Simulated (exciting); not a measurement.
# X-ray absorption near the O K edge of TiZnO₃: the core exciton

TiZnO₃, trigonal, space group R3c (No. 161); a = 5.142 Å and c = 13.952 Å. The absorbing O atom has two Ti at 1.87 to 2.16 Å and two Zn at 2.03 to 2.28 Å as nearest neighbours. The all-electron program exciting solved the Bethe–Salpeter equation for the O K edge on LDA bands, with 46 empty bands on 3 × 3 × 3 k-points and a Lorentzian half width of 0.45 eV. The legend names which part of the interaction between the excited electron and the core hole is kept.

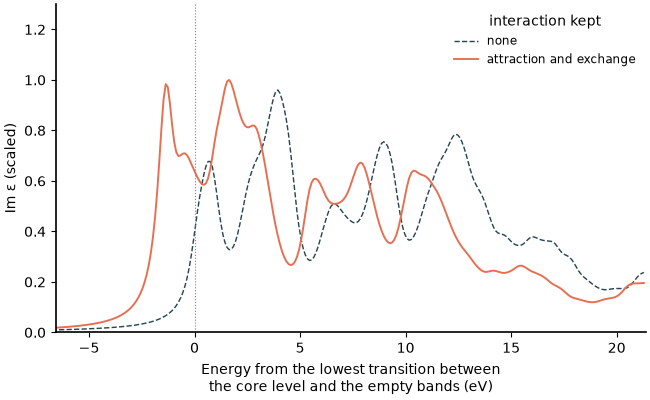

In the range drawn the curve without any interaction is highest at 3.9 eV, the one with the full interaction at −1.3 and 1.6 eV. Of the absorption drawn, the part below 3 eV rises from 18 to 38 %: the attraction between the electron and the hole moves weight down. The maxima at −1.3 and −0.5 eV lie under the onset: there the electron is bound to the core hole. On 27 k-points such energies aren't converged. Leaving out the exchange part of the interaction changes the curve by at most 8 % of its height. With 27 k-points the small features at higher energy aren't all real. The computed onset is no measured edge energy, so only energy differences are shown. The structure is taken as given: this run doesn't tell whether it is the form that the compound takes at room conditions.

Measured cost of this study's runs, whether or not they are used above (exciting, LDA, LAPW, TiZnO3, 10 atoms, k-mesh 3×3×3), on shared hosts:

| run | empty bands | hardware | runs | wall time |
| --- | --- | --- | --- | --- |
| SCF | – | 2 MPI ranks of Arm Neoverse V2 | 2 | 4.4 to 4.6 min each |
| core-level BSE | 46 | 2 MPI ranks of Arm Neoverse V2 | 1 | 35 min |
| independent-particle core spectrum, from stored matrix elements | 46 | 2 threads of Arm Neoverse V2 | 1 | 3 s |
| core-level BSE without exchange, from stored matrix elements | 46 | 2 threads of Arm Neoverse V2 | 1 | 14 s |

Each time is that of one step. Some steps read the files of earlier runs, which need not all be listed here.
